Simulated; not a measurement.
# Phonons of BP with PBE+D3(BJ) and PBE

BP in the cubic space group F4̄3m. Each set was computed in Quantum ESPRESSO at the lattice constants that its functional gives at zero pressure. Both runs share their settings: phonons by finite displacements in a 3 × 3 × 3 supercell.

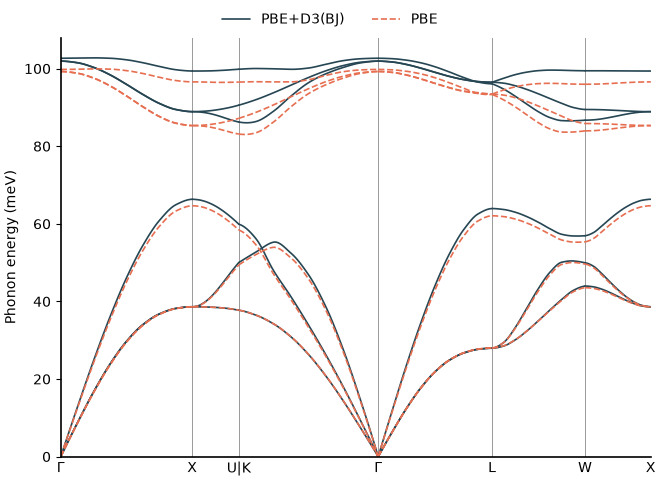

| functional | lattice constants | highest frequency on the path |
| --- | --- | --- |
| PBE+D3(BJ) | a = 4.505 Å | 102.8 meV |
| PBE | a = 4.546 Å | 99.9 meV |

The larger the cell, the lower the top of the spectrum: from PBE+D3(BJ) to PBE the volume grows by 2.7 % and the highest frequency falls by 2.8 %.

Measured cost of this study's runs, whether or not they are used above (BP, cutoff 40 Ry), on shared hosts:

| program | run | level | atoms | k-mesh | supercell | hardware | runs | wall time |
| --- | --- | --- | --- | --- | --- | --- | --- | --- |
| Quantum ESPRESSO's pw.x | SCF | PBE+D3(BJ) | 2 | 6×6×6 | – | 8 MPI ranks of Arm Neoverse V2 | 1 | 1.2 s |
| Quantum ESPRESSO's pw.x | cell relaxation | PBE+D3(BJ) | 2 | 10×10×10 | – | 8 MPI ranks of Arm Neoverse V2 | 1 | 3.8 s |
| Quantum ESPRESSO's pw.x | SCF | PBE+D3(BJ) | 2 | 12×12×12 | – | 8 MPI ranks of Arm Neoverse V2 | 1 | 1.7 s |
| Quantum ESPRESSO's d3hess.x | Hessian of the dispersion term | PBE+D3(BJ) | 2 | 12×12×12 | – | 1 thread of Arm Neoverse V2 | 1 | 2.1 s |
| Quantum ESPRESSO's ph.x | phonons by linear response | PBE+D3(BJ) | 2 | 12×12×12 | – | 8 MPI ranks of Arm Neoverse V2 | 1 | 15 s |
| Quantum ESPRESSO's pw.x | SCF | PBE+D3(BJ) | 54 in the unit cell | 3×3×3 | 3×3×3 | 4 MPI ranks of Arm Neoverse V2 | 2 | 10 to 12 min each |
| Quantum ESPRESSO's pw.x | SCF | PBE | 2 | 6×6×6 | – | 8 MPI ranks of Arm Neoverse V2 | 1 | 1.1 s |
| Quantum ESPRESSO's pw.x | cell relaxation | PBE | 2 | 10×10×10 | – | 8 MPI ranks of Arm Neoverse V2 | 1 | 3.4 s |
| Quantum ESPRESSO's pw.x | SCF | PBE | 2 | 12×12×12 | – | 8 MPI ranks of Arm Neoverse V2 | 1 | 1.8 s |
| Quantum ESPRESSO's ph.x | phonons by linear response | PBE | 2 | 12×12×12 | – | 8 MPI ranks of Arm Neoverse V2 | 1 | 14 s |
| Quantum ESPRESSO's pw.x | SCF | PBE | 54 in the unit cell | 3×3×3 | 3×3×3 | 4 MPI ranks of Arm Neoverse V2 | 1 | 11 min |

Each time is that of one step. Some steps read the files of earlier runs, which need not all be listed here.

[This study's Quantum ESPRESSO runs used version 7.5.]
